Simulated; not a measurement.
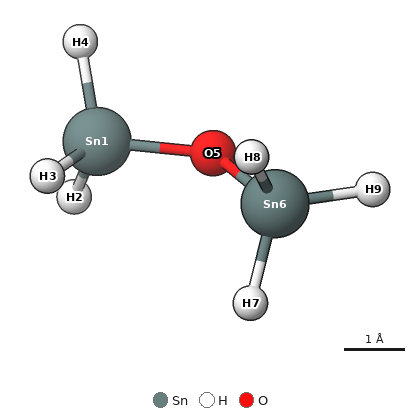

Figure 1. The structure as given in the input (ball-and-stick view, seen at a tilt; atoms are numbered from 1 in the order of the input). Sticks mark near contacts. Bond lengths as drawn: H–Sn 1.71 to 1.72 Å and O–Sn 1.98 Å.

**Single-point calculation, with input and output: Sn$_{2}$H$_{6}$O**

- system: Sn$_{2}$H$_{6}$O ((H3Sn)2O)
- method: RKS SVWN5/STO-3G

The geometry comes from this level: PBE0-D4/def2-SVP. Figures and captions count atoms from 1; the log counts them from 0 in places.

### Input
```yaml
crystal:
  periodic: [false, false, false]
  atoms:
    - {symbol: Sn, position_ang: [-0.234130, 1.738698, 0.435825]}
    - {symbol: H, position_ang: [-1.801103, 2.365410, 0.138881]}
    - {symbol: H, position_ang: [-0.092882, 1.150904, 2.046725]}
    - {symbol: H, position_ang: [0.991171, 2.879533, 0.076010]}
    - {symbol: O, position_ang: [0.028382, 0.228829, -0.812609]}
    - {symbol: Sn, position_ang: [0.236240, -1.714706, -0.519719]}
    - {symbol: H, position_ang: [-1.176501, -2.304350, 0.260690]}
    - {symbol: H, position_ang: [1.623477, -1.971840, 0.460706]}
    - {symbol: H, position_ang: [0.425326, -2.372478, -2.086509]}
basis:
  gaussian: {orbitals: STO-3G}
hamiltonian: {xc: {name: SVWN5}}
scf: {lower_state_search: light}
output: {forces: true}
```

Hardware: 4 threads of Arm Neoverse V2, 23 GiB of memory available, shared host.

Launch command:
```bash
dft run in.yaml --threads 4 --pin off --events-out ev --progress --plain --max-ram 3916MiB
```

### Output
```
Functional definition: SVWN5
  name "SVWN5"
  cite "Dirac, Proc. Camb. Phil. Soc. 26, 376 (1930) doi:10.1017/S0305004100016108"
  cite "Slater, Phys. Rev. 81, 385 (1951) doi:10.1103/PhysRev.81.385"
  cite "Vosko, Wilk & Nusair, Can. J. Phys. 58, 1200 (1980) doi:10.1139/p80-159"
  exchange = slater_x
  correlation = vwn5_c
883 factors; integrals over basis functions are off by at most 3.4e-5 eV
mean field evaluation 1: about -326434.5522 eV, gradient 2.6e1 eV
mean field evaluation 2: about -326413.9234 eV, gradient 9.1e1 eV
mean field evaluation 4: about -326437.1028 eV, gradient 2.9e0 eV
mean field evaluation 8: about -326436.9450 eV, gradient 4.8e-2 eV
mean field -326436.94497377 eV, -11996.3364608776 hartree, gradient 2.1e-5 eV, S^2 0.000000; 0 other end points of the search recorded, 0 dependent functions left out
the calculation of the forces begins
reference -326436.94499603 eV, -11996.3364616958 hartree; 57, 57 occupied and 8, 8 virtual orbitals, 883 factors
Total energy: -326436.94499603 eV, -11996.3364616958 hartree
Atom 0 at    -0.234130     1.738698     0.435825 Å, force     0.105220    -0.910575     0.374928 eV/Å
Atom 1 at    -1.801103     2.365410     0.138881 Å, force     1.208375    -0.434557     0.206457 eV/Å
Atom 2 at    -0.092882     1.150904     2.046725 Å, force    -0.146216     0.675580    -1.140629 eV/Å
Atom 3 at     0.991171     2.879533     0.076010 Å, force    -0.965815    -0.859644     0.234691 eV/Å
Atom 4 at     0.028382     0.228829    -0.812609 Å, force     0.017580    -0.004483    -0.134698 eV/Å
Atom 5 at     0.236240    -1.714706    -0.519719 Å, force    -0.118699     0.602030     0.586993 eV/Å
Atom 6 at    -1.176501    -2.304350     0.260690 Å, force     1.104586     0.300661    -0.595158 eV/Å
Atom 7 at     1.623477    -1.971840     0.460706 Å, force    -1.049772     0.045566    -0.747911 eV/Å
Atom 8 at     0.425326    -2.372478    -2.086509 Å, force    -0.155259     0.585421     1.215326 eV/Å
Dipole moment:    -0.003508    -0.029916     0.111564 e Å
```

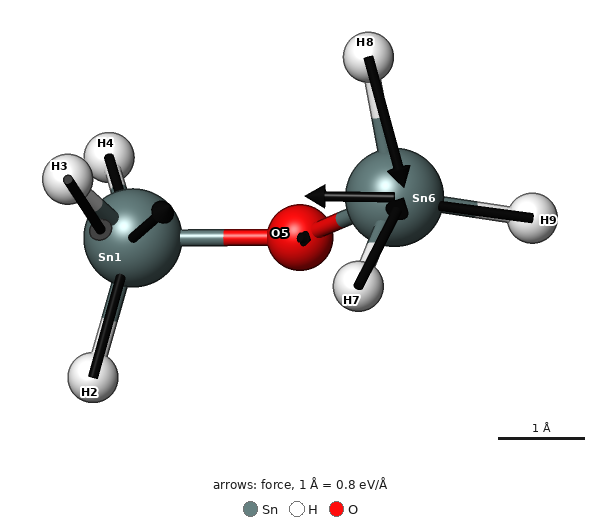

Figure 2. Forces on the atoms as black arrows (ball-and-stick view, seen at a tilt; atoms are numbered from 1 in the order of the input). The largest act on H9 (1.36 eV/Å); H3 (1.33 eV/Å); H4 (1.31 eV/Å); H2 (1.30 eV/Å), among others. The geometry is not a stationary point of this energy.

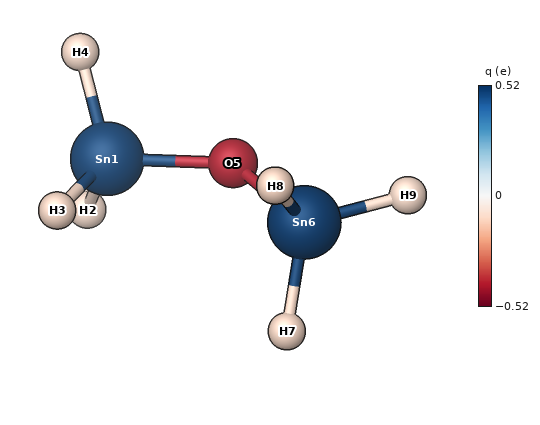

Figure 3. Mulliken charges, as the colour of each atom (ball-and-stick view, seen at a tilt; atoms are numbered from 1 in the order of the input). By element: Sn +0.50, H −0.10 to −0.09 and O −0.41 e.

### Results in brief

- outcome: converged
- total energy: −326436.9450 eV
- SCF solution under orbital rotations: stable
- largest force (length of the vector): 1.358 eV/Å
- dipole moment: 0.56 D
- wall time: 0.75 s (CPU time 2.4 s)
- peak memory: 0.36 GiB
